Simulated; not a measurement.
# The substitutional impurity Ta_Si in SiC (P6_3mc) at charge 0, part 2 of 2

Aim: the structure, spin and electronic states of Ta_Si in SiC (P6_3mc) with charge 0. The model is a cell of 108 host atoms with 1 Si taken out and 1 Ta put in.

Plane-wave PAW DFT, r2SCAN; relaxation and single points of a defect supercell.

So far: The starting structure; Relaxation, r2SCAN.

### 3. Levels and charges at this geometry

Level of this step: plane-wave PAW DFT, r2SCAN; single point of a neutral defect supercell on the structure relaxed with r2SCAN; PAW set soft_1.

The relaxed structure is kept and the sampling changed to a 2×2×2 shifted mesh. This run also reports how far each state near the gap is spread, and the spin density at the nuclei.

The sampling is now a 2×2×2 shifted mesh.

File q0_M1.point/input.yaml:

```yaml
crystal:
  checkpoint: "../q0_M1.relax.run"
  host: checkpoint
basis:
  ecutwfc: 500
  xc_grid: 2
hamiltonian:
  xc: r2scan
  pseudopotentials: { kind: paw, paw: { folder: soft_1 } }
kpoints:
  mp_grid: { grid: [2, 2, 2], shift: [0.5, 0.5, 0.5] }
magnetization:
  spin_polarized: true
  initial_magnetization: 1
  spin_locking: { lock_magnetization: hard }
scf:
  occupations: { method: fermi_dirac, width: 0.01 }
  max_iter: 80
output:
  forces: true
  eigenvalues: true
  charged_corrections:
    epsilon: [7.09, 7.09, 7.35]
    static_epsilon: [10.43, 10.43, 10.95]
    defect_position: [0.666667, 0.666667, 0.499722]
  eigenstates: { localisation: true }
  populations: true
  efg: {}
checkpoint:
  read: "../q0_M1.relax.run"
  write: "../q0_M1.point.run"
  compress: false
  write_wavefunctions: false
  write_every: 100000
```

Launch:

```bash
dft run input.yaml --threads 4 --pin off --max-ram 15073MiB --backend cpu --events-out ev --progress --plain --runs-dir out
```

Numbers of over 12 decimals in the logs are rounded to 6 here.

The program printed:

```text
[...]
crystal.checkpoint: the structure is that of <dir>, a `relax` run, at its step 9: its result, under r2scan at a charge of 0 e; 108 atoms read, 0 with a starting moment; crystal.structure_sha256 for this input is
Ta: output.efg is read without spin–orbit coupling, which moves field gradients at and beside such atoms by some per cent and up to a factor of two; PAW files take it under magnetization.noncollinear and magnetization.spin_orbit
[...]
Crystal: 108 atoms, lattice volume = 1116.095 Å³
Basis set: ecut = 500 eV, 28399 PW (Γ), exchange–correlation on 144×144×240 points (8 copies of the dense FFT grid, shifted against one another)
Bands: 329, of which v1, the nominal top of the filled ones, is band 221 counted from 1 (220 counted from 0)
Symmetry: 1 space group operations
[...]
k-points: 4 of 8 (time reversal used)
[...]
Stability of the state it starts from, as read at its close in the collinear treatment: not read, because the mixer in use, unlike msr1, does not test its closes by its own steps (another_mixer); its run was given moments
Starting moments: Σ|m| = 1 μB on 108 of 108 sites; this step starts from the density that it was given
[...]
SCF iter  18: F=-57434.490279 eV  HF=-57434.490279 eV  |F-HF|=1.96e-10  |Δ(HF+E_count)|=   8.58e-9  Δρ=3.79e-7 (↑3.79e-7 ↓2.66e-7)  dr2=3.86e-9  dr2_τ=6.28e-11  dr2_m=2.35e-10  M=1.000 μB ∫|m|=1.118 μB  ethr=2.63e-12  ⟨swp⟩=4.8  Hψ=8065  notcnv=0
SCF 1 converged in 18 iterations: F = -57434.490279 eV  dr2 = 3.86e-9
[...]
this state was not tested for a lower state beside it, because the mixer in use, unlike msr1, does not test its closes by its own steps (another_mixer; see scf.mixing.algorithm and scf.lower_state_search)
SCF converged after 18 iterations
Magnetization: 1.0000 μB (221.0000 up, 220.0000 down)
Absolute magnetization: 1.1196 μB (∫|ρ↑−ρ↓|, with the PAW one-centre terms)
[...]
Per-site moments (μB) at R_I (Å): [(0.000264676, 0.776098), (0.00138835, 0.775399), (0.00191068, 0.776203), [... 105 left out ...]
Free energy (F): -57434.490279 eV
[...]
Internal energy: -57434.488467 eV  (E = F + TS)
E sigma→0 (E₀):  -57434.489373 eV
Entropy (-TS):   -0.001811 eV (-0.017 meV/atom)
Fermi energy:    12.009930 (↑ 12.009980, ↓ 10.793537) eV
[...]
--- Forces (eV/Å), atoms counted from 1 ---
  atom   1  Si     0.04908964    -0.02740788     0.00906167
  atom   2  Si    -0.04486413     0.03083502     0.04222652
  [... 2 atoms left out ...]
  atom   5  Si     0.02636390    -0.00433049    -0.04519253
  [... 23 atoms left out ...]
  atom  29  Si     0.06077118    -0.10790211     0.11255916
  [... 23 atoms left out ...]
  atom  53  Si    -0.00365111    -0.00725639     0.00252867
  [... 5 atoms left out ...]
  atom  59  C     -0.15880026     0.00727295    -0.26188728
  [... 5 atoms left out ...]
  atom  65  Si    -0.00130454    -0.08910049    -0.05633502
  [... 5 atoms left out ...]
  atom  71  C      0.17442270    -0.10176788     0.04849432
  [... 17 atoms left out ...]
  atom  89  Si     0.10845656     0.00129301     0.14801766
  [... 11 atoms left out ...]
  atom 101  Ta    -0.21687670     0.18208463     0.20894085
  [... 2 atoms left out ...]
  atom 104  C      0.28563960    -0.17646733     0.11182838
  [... 2 atoms left out ...]
  atom 107  C     -0.15234442     0.14881950    -0.14538913
  [... 1 atom left out ...]
  max |Σ_I F_I| component: 7.25e-2 eV/Å
--- PAW observables at the nuclei: V_zz in 10²¹ V/m², potentials from the cell's mean, atoms counted from 1 ---
  [... 8 lines on atoms farther from the defect left out ...]
  atom   5  Si V_zz =    -0.957930   η = 0.6507   by run symmetry: allowed
            electrostatic potential = -1361.690819 V   contact ρ = 12850.790937 e/Å³   contact ρ_s (e/Å³): all electrons +0.266390, valence +0.261887
  [... 46 lines on atoms farther from the defect left out ...]
  atom  29  Si V_zz =    -0.733460   η = 0.4046   by run symmetry: allowed
[...]
atom  53  Si V_zz =    -0.953378   η = 0.6526   by run symmetry: allowed
[...]
atom  59  C  V_zz =    -1.439914   η = 0.1823   by run symmetry: allowed
[...]
atom  65  Si V_zz =    -0.850663   η = 0.4666   by run symmetry: allowed
[...]
atom  71  C  V_zz =    -1.456436   η = 0.0761   by run symmetry: allowed
[...]
atom  89  Si V_zz =    -0.759244   η = 0.2931   by run symmetry: allowed
[...]
atom 101  Ta V_zz =   -10.583402   η = 0.5044   by run symmetry: allowed
[...]
atom 104  C  V_zz =    -1.812902   η = 0.0600   by run symmetry: allowed
[...]
atom 107  C  V_zz =    -1.449096   η = 0.2103   by run symmetry: allowed
[...]
--- Band table (eV; the first three rows and the last of 8) ---
[...]
[... further k-points left out ...]
--- Löwdin populations: 108 sites ---
  site symbol       q [e]    m [muB]
     0     Si      2.9322     0.0013
     1     Si      2.9371     0.0048
  [... 2 atoms left out ...]
     4     Si      2.9630     0.0220
  [... 23 atoms left out ...]
    28     Si      2.9542     0.0207
  [... 23 atoms left out ...]
    52     Si      2.9622     0.0215
  [... 5 atoms left out ...]
    58      C      4.9366    -0.0121
  [... 5 atoms left out ...]
    64     Si      2.9540     0.0164
  [... 5 atoms left out ...]
    70      C      4.9421    -0.0146
  [... 17 atoms left out ...]
    88     Si      2.9569     0.0241
  [... 11 atoms left out ...]
   100     Ta     11.9197     0.5748
  [... 2 atoms left out ...]
   103      C      4.9552    -0.0036
  [... 2 atoms left out ...]
   106      C      4.9370    -0.0120
  [... 1 atom left out ...]
  spilling = 0.010057 (of n_electrons = 441.000000)
```

Run time: 12 min. Hardware: 4 threads of Arm Neoverse V1, shared host; peak memory 9.3 GiB.

Reading the cycles: dr2 is the Hartree energy of the density residual (eV), the measure of convergence; HF is the Harris–Foulkes estimate of the energy, which meets the free energy F at convergence.

Under r2SCAN at a 2×2×2 shifted mesh the largest force component on this structure is 0.29 eV/Å, so it isn't at rest in these settings.

From eigenstates.tsv, first k-point; energies on the run's zero. The participation number counts the atoms that a state is spread over, of 108; bands count from 0.

| spin | band | energy (eV) | occupation | participation | largest share on | share |
| --- | --- | --- | --- | --- | --- | --- |
| down | 214 | 8.879 | 1.00 | 63.9 | C71 | 0.04 |
| down | 215 | 8.959 | 1.00 | 66.5 | C104 | 0.04 |
| down | 216 | 9.083 | 1.00 | 78.8 | C104 | 0.03 |
| down | 217 | 9.109 | 1.00 | 75.2 | C106 | 0.03 |
| down | 218 | 9.164 | 1.00 | 72.8 | C103 | 0.02 |
| down | 219 | 9.295 | 1.00 | 80.4 | C58 | 0.02 |
| down | 220 | 12.217 | 0.00 | 47.7 | Ta101 | 0.10 |
| down | 221 | 12.299 | 0.00 | 58.9 | Ta101 | 0.09 |
| down | 222 | 12.446 | 0.00 | 18.2 | Ta101 | 0.21 |
| down | 223 | 12.550 | 0.00 | 36.4 | Ta101 | 0.13 |
| down | 224 | 12.789 | 0.00 | 70.4 | Ta101 | 0.07 |
| up | 215 | 8.952 | 1.00 | 66.9 | C8 | 0.03 |
| up | 216 | 9.073 | 1.00 | 78.8 | C104 | 0.02 |
| up | 217 | 9.102 | 1.00 | 76.3 | C106 | 0.03 |
| up | 218 | 9.159 | 1.00 | 72.3 | C103 | 0.03 |
| up | 219 | 9.289 | 1.00 | 80.2 | C58 | 0.02 |
| up | 220 | 11.977 | 0.96 | 6.4 | Ta101 | 0.38 |
| up | 221 | 12.166 | 0.00 | 43.5 | Ta101 | 0.11 |
| up | 222 | 12.270 | 0.00 | 10.5 | Ta101 | 0.29 |
| up | 223 | 12.329 | 0.00 | 23.1 | Ta101 | 0.18 |
| up | 224 | 12.702 | 0.00 | 42.9 | Ta101 | 0.12 |
| up | 225 | 12.731 | 0.00 | 42.2 | Ta101 | 0.12 |

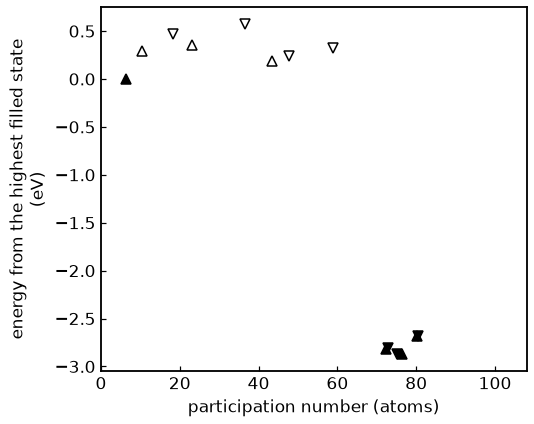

States next to the filling edge at the first k-point: energy against spread. Filled marks are occupied, open marks empty; triangles up and down are the spins.

Under r2SCAN at the first k-point of a 2×2×2 shifted mesh, the highest filled state is spin up, spread over 6 of 108 atoms, and the lowest empty one, 0.19 eV above it, is spin up, spread over 43 of 108 atoms.

Valence electrons by atom (Löwdin), nearest atoms first, with the excess over far atoms of the same element, which can also hold differences between inequivalent host sites (the log counts sites from 0):

| atom | distance from the centre (Å) | electrons | excess |
| --- | --- | --- | --- |
| Ta101 | 0.06 | 11.920 | - |
| C107 | 2.02 | 4.937 | -0.041 |
| C71 | 2.02 | 4.942 | -0.036 |
| C59 | 2.02 | 4.937 | -0.042 |
| C104 | 2.09 | 4.955 | -0.023 |
| Si5 | 3.09 | 2.963 | 0.022 |
| Si29 | 3.10 | 2.954 | 0.013 |
| Si53 | 3.10 | 2.962 | 0.021 |

The largest moments in the atoms' spheres: Ta101 0.21, C71 -0.01, Si89 0.01, Si99 0.01, Si77 0.01, C59 -0.01 μB.

Isotropic hyperfine couplings from the contact spin densities (Fermi contact term with core polarisation, no dipolar part), the largest:

| atom | isotope | distance from the centre (Å) | contact spin density (e/Å³) | A (MHz) |
| --- | --- | --- | --- | --- |
| Ta101 | 181Ta | 0.06 | -1.68 | -135.1 |
| Si99 | 29Si | 3.13 | 0.318 | -41.9 |
| Si89 | 29Si | 3.10 | 0.276 | -36.3 |
| Si5 | 29Si | 3.09 | 0.266 | -35.1 |
| Si53 | 29Si | 3.10 | 0.255 | -33.6 |
| Si77 | 29Si | 3.11 | 0.236 | -31.0 |
| Si51 | 29Si | 3.13 | 0.210 | -27.6 |
| Si29 | 29Si | 3.10 | 0.190 | -25.0 |
| C47 | 13C | 4.74 | 0.118 | 19.6 |
| Si65 | 29Si | 3.11 | 0.141 | -18.6 |

From the caveats of place-levels on the r2SCAN run of this state at a 2×2×2 shifted mesh, each cut to its opening words:

- charge 0 (1 μB): flagged: stability check not made

### 4. What came out

```json
{
  "charge": "0",
  "total moment": "1.00 μB, locked in the input",
  "energy gained in the first finished relaxation of this state as set up": "4.80 eV, from the randomly displaced start",
  "largest displacement from the ideal sites": "0.20 Å",
  "neighbours of Ta101": "C 2.03, C 2.04, C 2.05, C 2.05, Si 3.07, Si 3.08, Si 3.10, Si 3.10, Si 3.10, Si 3.10, Si 3.10, Si 3.11, Si 3.11 Å",
  "move of Ta101 off its site": "0.06 Å",
  "highest filled state at the first k-point": "spin up, spread over 6 of 108 atoms",
  "lowest empty state at the first k-point": "0.19 eV above it, spin up, spread over 43 of 108 atoms"
}
```

At charge 0 the cell relaxes by 4.80 eV from its start (a figure that depends in part on that start) in its first finished relaxation; after the last one (r2SCAN) atoms stand up to 0.20 Å from the ideal sites; at the first k-point the highest filled state is spread over 6 of 108 atoms and the lowest empty one lies 0.19 eV above it. place-levels (r2SCAN) holds charge 0 at 1 μB, and puts (+1/0) at 2.16 eV and (0/−1) at 2.39 eV (with band filling) above the valence top, with a gap of 2.37 eV. The energy fell by 4.802 eV from the randomly displaced start; against the sites as typed, C104 ends farthest off, by 0.20 Å, once the mean shift is taken out. Limits: r2SCAN makes the gap too small and tends to spread out bound carriers; spin–orbit coupling, which can matter with heavy atoms, is left out; force components of up to 0.29 eV/Å remain in a run at the final settings.

[Logs are printed without paths, hosts, clocks, repeated set-up lines and the standing remarks that a program may print on its own settings, such as how far it seeks lower states.]

[Hosts, paths, dates, database ids (printed as entryN), source tags and the programs' standing remarks are cut or masked in the printed files.]

[A defect's name tells the site on which it was built; relaxed atoms can leave that site.]

[For some hosts the program warned that the k-mesh of the response run may be too coarse for force constants and the static dielectric constant; such warnings are not shown here.]
